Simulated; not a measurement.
**Single-point calculation of Cu**

Cu (2 atoms in the cell), computed with DFT PBE, scalar-relativistic, plane waves, PAW, no spin polarisation.

The structure derives from a Materials Project entry. It belongs to a series of runs on one base structure; here: band edges of the strained film's bulk. Figures and captions count atoms from 1; the log counts them from 0 in places.

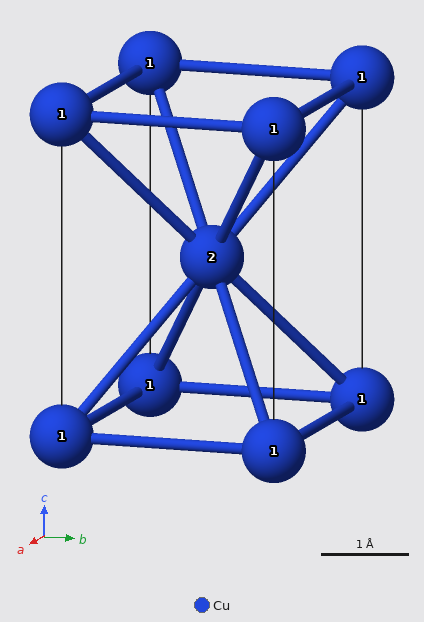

*The input geometry (ball-and-stick view of the reduced cell, seen slightly off an axis; atoms are numbered from 1 in the order of the input).*

Near neighbours in the crystal (not all of them lie inside the picture): Cu has 12 Cu at 2.53 to 2.72 Å.

### Input file
```yaml
crystal:
  lattice:
    - [3.8482933066, 0.0, -0.0003412654]
    - [0.0, 3.8482933217, 0.0]
    - [-1.9242966961, 0.0, 1.6497834418]
  atoms:
    - { symbol: Cu, position: [0.0, 0.0, 0.0] }
    - { symbol: Cu, position: [0.5, 0.5, 0.0] }
basis:
  ecutwfc: 420
kpoints:
  mp_grid: { grid: [9, 9, 20] }
hamiltonian:
  xc: pbe
scf:
  occupations: { method: gaussian, width: 0.1 }
output:
  forces: true
  stress: true
  eigenvalues: true
```

Hardware: 4 threads of Intel Xeon (Sapphire Rapids), 32 GiB of memory available, shared host.

Launched with:
```bash
dft run input.yaml --threads 4 --pin off --max-ram 8192MiB --backend cpu --events-out ev --progress --plain --runs-dir out
```

### Output
```
Engine: dft, x86_64-unknown-linux-gnu
Pseudopotentials: kind: paw
Pseudopotential: Cu, paw, valence charge 19, recommended cutoff 420 eV (normal), Cu.paw
Functional definition: PBE
  parameter kappa = 0.804
  parameter beta = 0.06672455060314922
  exchange = pbe_x(kappa = kappa, mu = beta*pi^2/3)
  correlation = pbe_c(beta = beta)
Crystal: 2 atoms, lattice volume = 24.430 Å³
Basis set: ecut = 420 eV, 475 PW (Γ), exchange–correlation on 54×54×36 points (8 copies of the dense FFT grid, shifted against one another)
Bands: 23, of which v1, the nominal top of the filled ones, is band 19 counted from 1 (18 counted from 0)
Symmetry: 8 space group operations
Space group: C2/m (ITA 12), of the structure as read, at distance tolerance 2.9e-5 Å
k-points: 455 of 1620
Non-local potential: Cu, projectors of the file, l = 0: 3, l = 1: 2, l = 2: 3, l = 3: 1
PAW form: soft (Blöchl's): semilocal exchange-correlation on the pseudo side does not see the compensation charge
PAW one-centre angular grid: Cu, 590 points (default); XC on 64 Gauss nodes
Initial density: superposition of atomic densities (neutral atoms: chi_scale 0, normalization atom), corrected by the library's trained network
Initial wavefunctions: pseudopotential atomic-orbital guess
Functional: x = pbe(κ = 0.804, μ = 0.2195149727645171), c = pbe(β = 0.06672455060314922)
SCF iter   1: F=—  HF=-13250.308197 eV  |F-HF|=—  |Δ(HF+E_count)|=         —  Δρ=8.27e-4  dr2=4.49e-5  ethr=1.77e-3  ⟨swp⟩=5.0  Hψ=38258  notcnv=0
preconditioner: auto → none  [metal: Δε(μ)=0.005 eV  Ē_g=10.406 eV  σ=0.100 eV  W_gap=0.03  n_scr=6 (ndim 8)  ℏωp=35.2 eV  f_vac=0.000  D(μ)=0.72/eV (n_scr^D=2)  sad-step TF]
SCF iter   2: F=—  HF=-13250.308459 eV  |F-HF|=—  |Δ(HF+E_count)|=   2.63e-4  Δρ=5.53e-4  dr2=3.06e-5  ethr=1.18e-7  ⟨swp⟩=3.0  Hψ=27632  notcnv=0
SCF iter   3: F=—  HF=-13250.308489 eV  |F-HF|=—  |Δ(HF+E_count)|=   2.96e-5  Δρ=2.45e-4  dr2=6.98e-6  ethr=8.06e-8  ⟨swp⟩=2.0  Hψ=15410  notcnv=0
SCF iter   4: F=—  HF=-13250.308487 eV  |F-HF|=—  |Δ(HF+E_count)|=   1.89e-6  Δρ=3.49e-5  dr2=1.17e-7  ethr=1.84e-8  ⟨swp⟩=2.0  Hψ=15114  notcnv=0
iter 5 did not close the SCF: its close was put off for the readings that it lacked (scf_convergence_deferred on its scf_iter line)
SCF iter   5: F=-13250.308487 eV  HF=-13250.308487 eV  |F-HF|=1.26e-9  |Δ(HF+E_count)|=   1.34e-7  Δρ=5.58e-6  dr2=2.05e-9  ethr=3.07e-10  ⟨swp⟩=2.0  Hψ=15386  notcnv=0
SCF iter   6: F=-13250.308487 eV  HF=-13250.308487 eV  |F-HF|=8.91e-11  |Δ(HF+E_count)|=   3.20e-9  Δρ=1.16e-6  dr2=9.91e-11  ethr=5.38e-12  ⟨swp⟩=2.5  Hψ=33218  notcnv=0
SCF 1 converged in 6 iterations: F = -13250.308487 eV  dr2 = 9.91e-11
  greatest PAW one-centre occupation: 1.000 electrons in one spin orbital (limit 2), on the Cu atom at site 1 (counted from 0), in its partial waves of l = 0
SCF converged after 6 iterations
Free energy (F): -13250.308487 eV
Harris-Foulkes:  -13250.308487 eV  (|F-HF|=8.91e-11)
Internal energy: -13250.304896 eV  (E = F + TS)
E sigma→0 (E₀):  -13250.306692 eV
Entropy (-TS):   -0.003591 eV (-1.795 meV/atom)
Fermi energy:    16.076102 eV
--- Per-component energies (eV) ---
  E_band       = -742.304327
  E_kinetic    = 599.116057
  E_local      = -8225.945253  (includes V_loc(G=0)·N_el)
  E_nonlocal   = 780.570055
  E_hartree    = 3619.898575
  E_xc         = -178.572662
  E_vxc        = -230.404857  (∫ρ·V_xc dr)
  E_paw        = -3326.692346  (= ΣΔE_a)
  E_vpaw       = -905.438572  (= ΣTr[D̂ρ^β])
  E_aug_tail   = 0.000602  (compensation charges beyond the density's cutoff)
  E_ewald      = -6518.679925
  E_smearing   = -0.003591  (= −TS)
  E_closure    = -0.000000  (closes the sum)
  Σ components = -13250.308487   (vs F -13250.308487, Δ=0.00e0)
--- Forces (eV/Å), atoms counted from 1 ---
  atom   1  Cu    -0.00000000     0.00000000     0.00000000
  atom   2  Cu    -0.00000000    -0.00000000     0.00000000
  max |Σ_I F_I| component: 1.74e-29 eV/Å
--- Stress (GPa, compression-positive) ---
       -3.608408       0.000000      -0.013055
        0.000000      -3.772103       0.000000
       -0.013055       0.000000      -0.009346
  P = ⅓ Tr σ = -2.4633 GPa (-24.633 kbar)
--- Band table (eV; the first three rows and the last of 455) ---
  k-point 0: bands = ["-96.4387", "-96.4249", "-53.8499", "-53.7962", "-53.7726", "-53.7592", "-53.7591", "-53.7545", "6.9027", "11.2997", "11.9462", "13.0002", "13.0005", "13.5672", "13.6041", "14.1784", "14.3898", "14.3959", "14.7689", "16.5415", "21.6516", "30.2076", "30.4249"]
  k-point 1: bands = ["-96.4382", "-96.4249", "-53.8480", "-53.7963", "-53.7744", "-53.7605", "-53.7605", "-53.7570", "7.0485", "11.3732", "11.9651", "13.0236", "13.0239", "13.5573", "13.5893", "14.1578", "14.3666", "14.3963", "14.4399", "17.0089", "21.7044", "29.3580", "29.3832"]
  k-point 2: bands = ["-96.4368", "-96.4248", "-53.8425", "-53.7968", "-53.7799", "-53.7645", "-53.7644", "-53.7641", "7.4805", "11.5775", "12.0250", "13.0950", "13.0953", "13.4216", "13.6534", "13.8695", "14.0984", "14.2966", "14.3972", "17.9928", "21.8743", "27.4927", "27.7438"]
  k-point 454: bands = ["-96.4275", "-96.4265", "-53.8480", "-53.8447", "-53.7857", "-53.7826", "-53.7651", "-53.7619", "10.9888", "11.2462", "12.8396", "12.8439", "13.3466", "13.4232", "13.7599", "13.8227", "14.4622", "14.4902", "14.6101", "15.4785", "20.9080", "21.8702", "33.2039"]
```

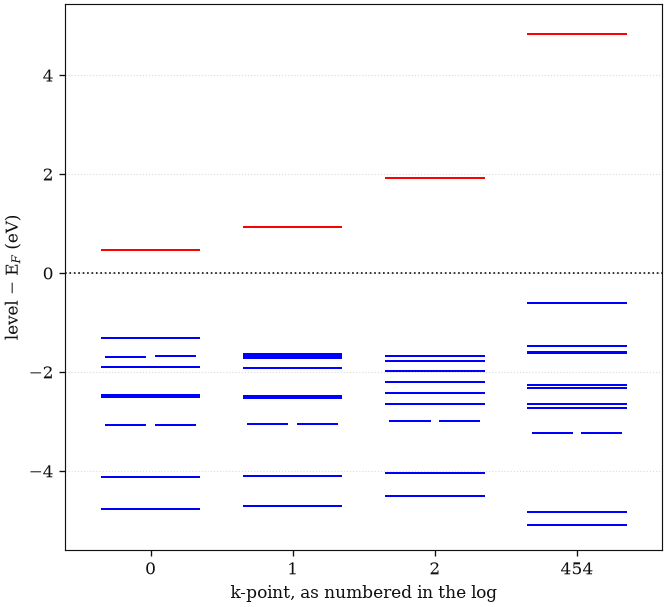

*Kohn–Sham levels near the Fermi level (dotted) at the few k-points that the log prints; levels within 0.02 eV of each other stand side by side.*

The system is metallic on the full mesh.

### Key numbers

| quantity | value |
| --- | --- |
| outcome | converged |
| space group (tolerance 0.01 Å) | I4/mmm (139) |
| electrons treated | 38 |
| free energy | −13250.3085 eV |
| Fermi energy | 16.076 eV |
| gap on the k-point mesh | none (metallic) |
| pressure | −2.46 GPa |
| largest force (length of the vector) | under 0.001 eV/Å |
| wall time | 2.4 s (CPU time 8.6 s) |
| peak memory | 0.55 GiB |
